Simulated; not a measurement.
**CH7NSi2: molecular dynamics (part 1 of 3)**

CH7NSi2, computed with RKS r2SCAN-d3bj/def2-SVP.

The geometry comes from this level: PBE0-D4/def2-TZVP. Figures and captions count atoms from 1; the log counts them from 0 in places.

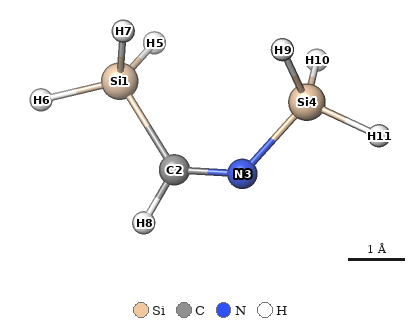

**Figure 1.** The starting structure (ball-and-stick view, seen at a tilt; atoms are numbered from 1 in the order of the input). Bond lengths as drawn: C–H 1.10 Å, C–N 1.26 Å, C–Si 1.91 Å, H–Si 1.48 to 1.49 Å and N–Si 1.75 Å.

### The input
```yaml
crystal:
  periodic: [false, false, false]
  atoms:
    - {symbol: Si, position_ang: [-0.637299, 1.570006, -0.067303]}
    - {symbol: C, position_ang: [-1.245074, -0.215443, 0.236520]}
    - {symbol: N, position_ang: [-0.535785, -1.262772, 0.235207]}
    - {symbol: Si, position_ang: [1.181502, -1.426422, -0.034624]}
    - {symbol: H, position_ang: [-0.042485, 1.652595, -1.426959]}
    - {symbol: H, position_ang: [-1.772199, 2.521370, 0.048333]}
    - {symbol: H, position_ang: [0.409394, 1.901818, 0.934286]}
    - {symbol: H, position_ang: [-2.323244, -0.345959, 0.431064]}
    - {symbol: H, position_ang: [1.951749, -0.655483, 0.981025]}
    - {symbol: H, position_ang: [1.548167, -0.935712, -1.392572]}
    - {symbol: H, position_ang: [1.530575, -2.860997, 0.075522]}
basis:
  gaussian: {orbitals: def2-SVP}
hamiltonian: {xc: {name: r2SCAN}, dispersion: d3bj}
md: {timestep: 1 fs, n_steps: 50, ensemble: nvt_langevin, temperature: 700, initial_velocities: maxwell_boltzmann, friction: 0.01, seed: 314}
```

Launched with:
```bash
dft run in.yaml --threads 2 --pin off --events-out ev --progress --plain --max-ram 4352MiB
```

### The program's output
```
Warning: the engine holds no damping parameters fitted to this dispersion correction and functional, so the run takes those fitted to r2scan beside the three-body term, which d3bj leaves out (hamiltonian.dispersion, under Limitations)
Functional definition: r2SCAN
  name "r2SCAN"
  cite "Furness, Kaplan, Ning, Perdew & Sun, J. Phys. Chem. Lett. 11, 8208 (2020) doi:10.1021/acs.jpclett.0c02405"
  cite "Furness, Kaplan, Ning, Perdew & Sun, J. Phys. Chem. Lett. 11, 9248 (2020) doi:10.1021/acs.jpclett.0c03077"
  parent r2scan
  parameter k0 = 0.174
  parameter k1 = 0.065
  parameter a1 = 4.9479
  exchange = r2scan_x(k0 = k0, k1 = k1, a1 = a1)
  correlation = r2scan_c
1128 factors; their error is unknown
mean field evaluation 1: about -18380.6312 eV, gradient 4.4e1 eV
mean field evaluation 2: about -18362.0746 eV, gradient 9.3e1 eV
mean field evaluation 4: about -18385.0549 eV, gradient 1.1e1 eV
mean field evaluation 8: about -18385.3441 eV, gradient 2.6e-1 eV
mean field evaluation 16: about -18385.2551 eV, gradient 1.4e-4 eV
mean field -18385.25511818 eV, -675.6456636195 hartree, gradient 1.4e-5 eV, S^2 0.000000; 0 other end points of the search recorded, 0 dependent functions left out
the calculation of the forces begins
reference -18385.25512918 eV, -675.6456640238 hartree; 24, 24 occupied and 75, 75 virtual orbitals, 1128 factors
md step     0: t =     0.00 fs  T =   636.4 K  F+E_penalty+E_count = -18385.32764090 eV  E_kin = 0.904820 eV  (27 SCF iters)
these checks for a lower state are left out or cut short: starts, cluster_reference, orbital_swaps, neighbouring_geometries, increment
1128 factors; their error is unknown
mean field -18385.18881925 eV, -675.6432271790 hartree, gradient 1.4e-5 eV, S^2 0.000000; 0 other end points of the search recorded, 0 dependent functions left out
the calculation of the forces begins
reference -18385.18883027 eV, -675.6432275838 hartree; 24, 24 occupied and 75, 75 virtual orbitals, 1128 factors
md step     1: t =     1.00 fs  T =   537.0 K  F+E_penalty+E_count = -18385.26144928 eV  E_kin = 0.763479 eV  (30 SCF iters, 3 dispersion substeps)
[... from here on the SCF iterations and repeated set-up lines of each step are left out, up to the last step ...]
md step     2: t =     2.00 fs  T =   471.4 K  F+E_penalty+E_count = -18385.15450832 eV  E_kin = 0.670206 eV  (30 SCF iters, 3 dispersion substeps)
md step     3: t =     3.00 fs  T =   464.9 K  F+E_penalty+E_count = -18385.08547308 eV  E_kin = 0.660970 eV  (30 SCF iters, 3 dispersion substeps)
md step     4: t =     4.00 fs  T =   423.5 K  F+E_penalty+E_count = -18385.07311442 eV  E_kin = 0.602152 eV  (30 SCF iters, 3 dispersion substeps)
md step     5: t =     5.00 fs  T =   411.3 K  F+E_penalty+E_count = -18385.07752058 eV  E_kin = 0.584789 eV  (30 SCF iters, 3 dispersion substeps)
md step     6: t =     6.00 fs  T =   404.5 K  F+E_penalty+E_count = -18385.06032234 eV  E_kin = 0.575117 eV  (29 SCF iters, 3 dispersion substeps)
md step     7: t =     7.00 fs  T =   373.8 K  F+E_penalty+E_count = -18385.01367938 eV  E_kin = 0.531444 eV  (30 SCF iters, 3 dispersion substeps)
md step     8: t =     8.00 fs  T =   307.9 K  F+E_penalty+E_count = -18384.95525637 eV  E_kin = 0.437731 eV  (30 SCF iters, 3 dispersion substeps)
md step     9: t =     9.00 fs  T =   299.1 K  F+E_penalty+E_count = -18384.90882828 eV  E_kin = 0.425250 eV  (30 SCF iters, 3 dispersion substeps)
md step    10: t =    10.00 fs  T =   289.4 K  F+E_penalty+E_count = -18384.87951838 eV  E_kin = 0.411550 eV  (31 SCF iters, 3 dispersion substeps)
md step    11: t =    11.00 fs  T =   245.1 K  F+E_penalty+E_count = -18384.87360657 eV  E_kin = 0.348563 eV  (29 SCF iters, 3 dispersion substeps)
md step    12: t =    12.00 fs  T =   246.9 K  F+E_penalty+E_count = -18384.89104557 eV  E_kin = 0.351081 eV  (30 SCF iters, 3 dispersion substeps)
md step    13: t =    13.00 fs  T =   264.6 K  F+E_penalty+E_count = -18384.93146136 eV  E_kin = 0.376256 eV  (30 SCF iters, 3 dispersion substeps)
md step    14: t =    14.00 fs  T =   294.8 K  F+E_penalty+E_count = -18384.98599745 eV  E_kin = 0.419205 eV  (30 SCF iters, 3 dispersion substeps)
md step    15: t =    15.00 fs  T =   349.6 K  F+E_penalty+E_count = -18385.03480986 eV  E_kin = 0.497024 eV  (30 SCF iters, 3 dispersion substeps)
md step    16: t =    16.00 fs  T =   334.8 K  F+E_penalty+E_count = -18385.02152642 eV  E_kin = 0.476069 eV  (30 SCF iters, 3 dispersion substeps)
md step    17: t =    17.00 fs  T =   275.9 K  F+E_penalty+E_count = -18384.96039626 eV  E_kin = 0.392292 eV  (30 SCF iters, 3 dispersion substeps)
md step    18: t =    18.00 fs  T =   247.7 K  F+E_penalty+E_count = -18384.92538877 eV  E_kin = 0.352235 eV  (29 SCF iters, 3 dispersion substeps)
md step    19: t =    19.00 fs  T =   241.8 K  F+E_penalty+E_count = -18384.94825353 eV  E_kin = 0.343756 eV  (30 SCF iters, 3 dispersion substeps)
md step    20: t =    20.00 fs  T =   321.7 K  F+E_penalty+E_count = -18385.00722045 eV  E_kin = 0.457380 eV  (30 SCF iters, 3 dispersion substeps)
md step    21: t =    21.00 fs  T =   415.6 K  F+E_penalty+E_count = -18385.06487733 eV  E_kin = 0.590985 eV  (30 SCF iters, 3 dispersion substeps)
md step    22: t =    22.00 fs  T =   443.5 K  F+E_penalty+E_count = -18385.07969017 eV  E_kin = 0.630544 eV  (30 SCF iters, 3 dispersion substeps)
md step    23: t =    23.00 fs  T =   449.4 K  F+E_penalty+E_count = -18385.01744324 eV  E_kin = 0.639040 eV  (30 SCF iters, 3 dispersion substeps)
md step    24: t =    24.00 fs  T =   374.5 K  F+E_penalty+E_count = -18384.87728809 eV  E_kin = 0.532482 eV  (30 SCF iters, 3 dispersion substeps)
md step    25: t =    25.00 fs  T =   268.8 K  F+E_penalty+E_count = -18384.73810287 eV  E_kin = 0.382176 eV  (30 SCF iters, 3 dispersion substeps)
md step    26: t =    26.00 fs  T =   280.3 K  F+E_penalty+E_count = -18384.71435119 eV  E_kin = 0.398559 eV  (30 SCF iters, 3 dispersion substeps)
md step    27: t =    27.00 fs  T =   375.6 K  F+E_penalty+E_count = -18384.81203055 eV  E_kin = 0.534006 eV  (30 SCF iters, 3 dispersion substeps)
md step    28: t =    28.00 fs  T =   424.1 K  F+E_penalty+E_count = -18384.90477865 eV  E_kin = 0.603058 eV  (30 SCF iters, 3 dispersion substeps)
md step    29: t =    29.00 fs  T =   421.6 K  F+E_penalty+E_count = -18384.88104449 eV  E_kin = 0.599424 eV  (31 SCF iters, 3 dispersion substeps)
md step    30: t =    30.00 fs  T =   297.3 K  F+E_penalty+E_count = -18384.75565177 eV  E_kin = 0.422665 eV  (31 SCF iters, 3 dispersion substeps)
md step    31: t =    31.00 fs  T =   241.3 K  F+E_penalty+E_count = -18384.62941458 eV  E_kin = 0.343075 eV  (30 SCF iters, 3 dispersion substeps)
md step    32: t =    32.00 fs  T =   222.1 K  F+E_penalty+E_count = -18384.58578974 eV  E_kin = 0.315839 eV  (31 SCF iters, 3 dispersion substeps)
md step    33: t =    33.00 fs  T =   282.0 K  F+E_penalty+E_count = -18384.65503572 eV  E_kin = 0.400972 eV  (30 SCF iters, 3 dispersion substeps)
md step    34: t =    34.00 fs  T =   382.6 K  F+E_penalty+E_count = -18384.77217538 eV  E_kin = 0.543979 eV  (30 SCF iters, 3 dispersion substeps)
md step    35: t =    35.00 fs  T =   426.2 K  F+E_penalty+E_count = -18384.81937721 eV  E_kin = 0.605994 eV  (30 SCF iters, 3 dispersion substeps)
md step    36: t =    36.00 fs  T =   349.7 K  F+E_penalty+E_count = -18384.75455793 eV  E_kin = 0.497291 eV  (30 SCF iters, 3 dispersion substeps)
md step    37: t =    37.00 fs  T =   316.6 K  F+E_penalty+E_count = -18384.67587189 eV  E_kin = 0.450098 eV  (30 SCF iters, 3 dispersion substeps)
md step    38: t =    38.00 fs  T =   307.1 K  F+E_penalty+E_count = -18384.65616763 eV  E_kin = 0.436599 eV  (28 SCF iters, 3 dispersion substeps)
md step    39: t =    39.00 fs  T =   341.6 K  F+E_penalty+E_count = -18384.65400548 eV  E_kin = 0.485749 eV  (30 SCF iters, 3 dispersion substeps)
md step    40: t =    40.00 fs  T =   331.0 K  F+E_penalty+E_count = -18384.65343657 eV  E_kin = 0.470627 eV  (30 SCF iters, 3 dispersion substeps)
md step    41: t =    41.00 fs  T =   349.7 K  F+E_penalty+E_count = -18384.70234925 eV  E_kin = 0.497236 eV  (30 SCF iters, 3 dispersion substeps)
md step    42: t =    42.00 fs  T =   411.1 K  F+E_penalty+E_count = -18384.82849212 eV  E_kin = 0.584534 eV  (30 SCF iters, 3 dispersion substeps)
md step    43: t =    43.00 fs  T =   523.7 K  F+E_penalty+E_count = -18384.99611921 eV  E_kin = 0.744576 eV  (30 SCF iters, 3 dispersion substeps)
md step    44: t =    44.00 fs  T =   630.9 K  F+E_penalty+E_count = -18385.11569358 eV  E_kin = 0.897097 eV  (30 SCF iters, 3 dispersion substeps)
md step    45: t =    45.00 fs  T =   604.2 K  F+E_penalty+E_count = -18385.11038026 eV  E_kin = 0.859158 eV  (30 SCF iters, 3 dispersion substeps)
md step    46: t =    46.00 fs  T =   589.7 K  F+E_penalty+E_count = -18384.98165237 eV  E_kin = 0.838512 eV  (30 SCF iters, 3 dispersion substeps)
md step    47: t =    47.00 fs  T =   448.9 K  F+E_penalty+E_count = -18384.82913946 eV  E_kin = 0.638276 eV  (29 SCF iters, 3 dispersion substeps)
md step    48: t =    48.00 fs  T =   422.2 K  F+E_penalty+E_count = -18384.79901081 eV  E_kin = 0.600301 eV  (31 SCF iters, 3 dispersion substeps)
md step    49: t =    49.00 fs  T =   566.1 K  F+E_penalty+E_count = -18384.91322356 eV  E_kin = 0.804881 eV  (30 SCF iters, 3 dispersion substeps)
these checks for a lower state are left out or cut short: starts, cluster_reference, orbital_swaps, neighbouring_geometries, increment
1128 factors; their error is unknown
mean field -18384.99113733 eV, -675.6359625024 hartree, gradient 1.6e-5 eV, S^2 0.000000; 0 other end points of the search recorded, 0 dependent functions left out
the calculation of the forces begins
reference -18384.99114831 eV, -675.6359629060 hartree; 24, 24 occupied and 75, 75 virtual orbitals, 1128 factors
1128 factors; their error is unknown
mean field evaluation 416: about -18385.0803 eV, gradient 3.5e-1 eV
mean field -18384.99113733 eV, -675.6359625024 hartree, gradient 2.1e-5 eV, S^2 0.000000; 1 other end points of the search recorded, 0 dependent functions left out
the calculation of the forces begins
reference -18384.99114831 eV, -675.6359629060 hartree; 24, 24 occupied and 75, 75 virtual orbitals, 1128 factors
md step    50: t =    50.00 fs  T =   689.7 K  F+E_penalty+E_count = -18385.06450877 eV  E_kin = 0.980654 eV  (27 SCF iters, 3 dispersion substeps)
```

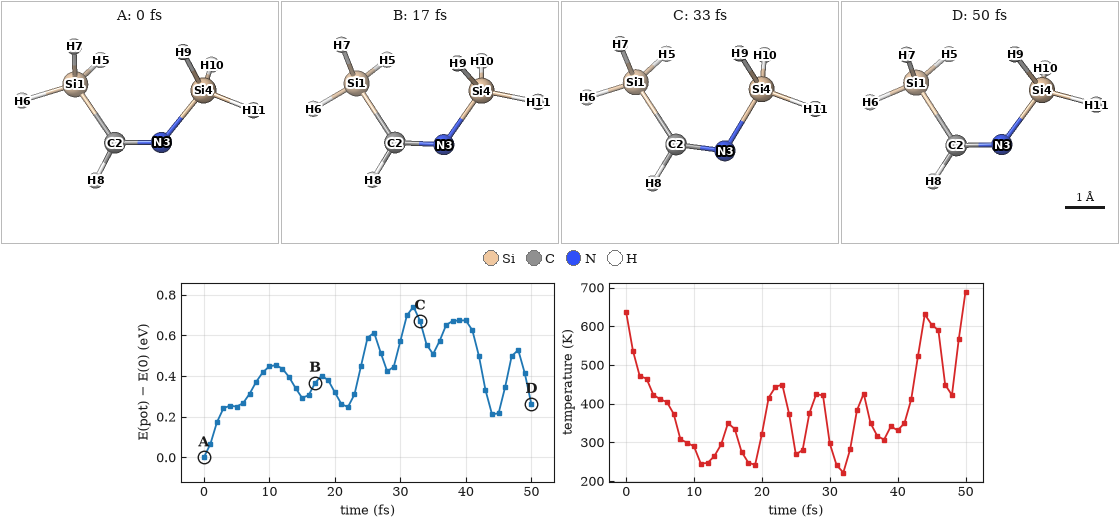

**Figure 2.** Frames of the molecular dynamics (ball-and-stick, seen at a tilt) above the curves, on which the letters mark them. The trajectory kept here has 51 frames over 50 fs. The temperature starts at 636 K, ranges from 222 to 690 K and averages 404 K over the second half. The potential energy ends 0.263 eV above its first value. After an unweighted best fit of the last frame on the first, the root-mean-square displacement is 0.21 Å, and H5 has moved furthest (0.37 Å).

```
Total energy: -18385.06451975 eV, -675.6386592566 hartree
Atom 0 at    -0.482427     1.528240    -0.141822 Å, force    -1.023792    -1.371962     1.128889 eV/Å
Atom 1 at    -1.164331    -0.296549     0.371861 Å, force    -0.066238     2.616131    -0.320646 eV/Å
Atom 2 at    -0.458263    -1.324168     0.416461 Å, force     0.515754    -1.716436     0.111879 eV/Å
Atom 3 at     1.241120    -1.440919    -0.018022 Å, force     0.198493    -0.737828     1.089246 eV/Å
Atom 4 at     0.286228     1.356041    -1.345444 Å, force     0.679561     0.074291    -0.840937 eV/Å
Atom 5 at    -1.680188     2.352326    -0.385358 Å, force    -0.103020     0.444788     0.036095 eV/Å
Atom 6 at     0.360862     1.936394     1.021925 Å, force    -0.014614     0.270844    -0.132426 eV/Å
Atom 7 at    -2.225324    -0.296747     0.699121 Å, force    -0.179952    -0.361791     0.039615 eV/Å
Atom 8 at     1.943815    -0.499362     0.955679 Å, force     0.058899    -0.341607    -0.443854 eV/Å
Atom 9 at     1.360547    -0.999305    -1.410587 Å, force     0.321220     0.066357    -0.504892 eV/Å
Atom 10 at     1.767389    -2.894739     0.168984 Å, force    -0.386311     1.057214    -0.162969 eV/Å
Dipole moment:     0.047713     0.255024    -0.088849 e Å
```

### Trajectory as extended XYZ (Å, eV, eV/Å), 41 of the 51 frames kept, from step=0 to step=50
```
11
Properties=species:S:1:pos:R:3:forces:R:3 step=0 time_fs=0.0 energy=-18385.32764 temperature=636.4
Si   -0.6373    1.5700   -0.0673   -0.0837   0.0837   0.0077
C    -1.2451   -0.2154    0.2365   -0.1593   0.4368  -0.0217
N    -0.5358   -1.2628    0.2352    0.1458  -0.5230   0.0345
Si    1.1815   -1.4264   -0.0346    0.1976  -0.1432  -0.0172
H    -0.0425    1.6526   -1.4270    0.0745   0.0137  -0.1268
H    -1.7722    2.5214    0.0483   -0.0826   0.1025   0.0043
H     0.4094    1.9018    0.9343    0.1150   0.0365   0.0841
H    -2.3232   -0.3460    0.4311   -0.4113  -0.0091   0.0694
H     1.9517   -0.6555    0.9810    0.0842   0.0683   0.1003
H     1.5482   -0.9357   -1.3926    0.0444   0.0419  -0.1343
H     1.5306   -2.8610    0.0755    0.0754  -0.1081  -0.0003
11
Properties=species:S:1:pos:R:3:forces:R:3 step=1 time_fs=1.0 energy=-18385.26145 temperature=537.0
Si   -0.6319    1.5659   -0.0661   -0.5338   0.1872   0.1433
C    -1.2403   -0.2111    0.2450    0.7203   0.5074  -0.1239
N    -0.5370   -1.2611    0.2342    0.2812  -0.7371   0.0173
Si    1.1763   -1.4243   -0.0411    0.3292  -0.6943   0.5689
H    -0.0535    1.6175   -1.4126    0.2649   0.0598  -0.4598
H    -1.7787    2.5144    0.0288   -0.0147   0.0423  -0.0152
H     0.3863    1.9342    0.9319    0.3195   0.0627   0.2397
H    -2.2825   -0.3514    0.4497   -1.5267  -0.0408   0.2652
H     1.9169   -0.6594    1.0184    0.0513  -0.0342  -0.1127
H     1.5185   -0.9345   -1.3796    0.2142   0.2314  -0.5115
H     1.5609   -2.8841    0.0502   -0.1054   0.4156  -0.0112
11
Properties=species:S:1:pos:R:3:forces:R:3 step=2 time_fs=2.0 energy=-18385.15451 temperature=471.4
Si   -0.6270    1.5618   -0.0652   -0.9218   0.3176   0.2302
C    -1.2357   -0.2071    0.2530    1.3162   0.4836  -0.1802
N    -0.5365   -1.2595    0.2323    0.3084  -0.8515   0.0164
Si    1.1715   -1.4223   -0.0469    0.5275  -1.1174   0.9501
H    -0.0639    1.5890   -1.4035    0.4180   0.0821  -0.7130
H    -1.7859    2.5074    0.0095    0.0566  -0.0245  -0.0276
H     0.3655    1.9686    0.9290    0.4796   0.0799   0.3601
H    -2.2546   -0.3579    0.4722   -2.2655  -0.0503   0.4135
H     1.8873   -0.6665    1.0542    0.0166  -0.1340  -0.3275
H     1.4916   -0.9291   -1.3750    0.3344   0.3664  -0.7272
H     1.5889   -2.9064    0.0188   -0.2700   0.8480   0.0053
11
Properties=species:S:1:pos:R:3:forces:R:3 step=4 time_fs=4.0 energy=-18385.07311 temperature=423.5
Si   -0.6176    1.5547   -0.0653   -1.1726   0.7048   0.1384
C    -1.2223   -0.2014    0.2688    0.2542   0.0996   0.1750
N    -0.5321   -1.2581    0.2265    0.0998  -0.9261   0.0593
Si    1.1623   -1.4178   -0.0561    1.0040  -1.5328   0.9736
H    -0.0627    1.5396   -1.4096    0.4654   0.1001  -0.6371
H    -1.8062    2.4910   -0.0375    0.2499  -0.1875  -0.0352
H     0.3375    2.0444    0.9339    0.4648   0.0027   0.2891
H    -2.2562   -0.3661    0.5275   -1.3140   0.2019   0.1972
H     1.8326   -0.6892    1.1114    0.0322  -0.2178  -0.6027
H     1.4505   -0.9111   -1.3869    0.4227   0.4662  -0.6709
H     1.6391   -2.9264   -0.0563   -0.5064   1.2889   0.1133
```

Run time: the run behind this (11 atoms in its input) needed 2.7 min of wall time on 2 threads of Arm Neoverse V1. The host was shared, and the program was a development build.
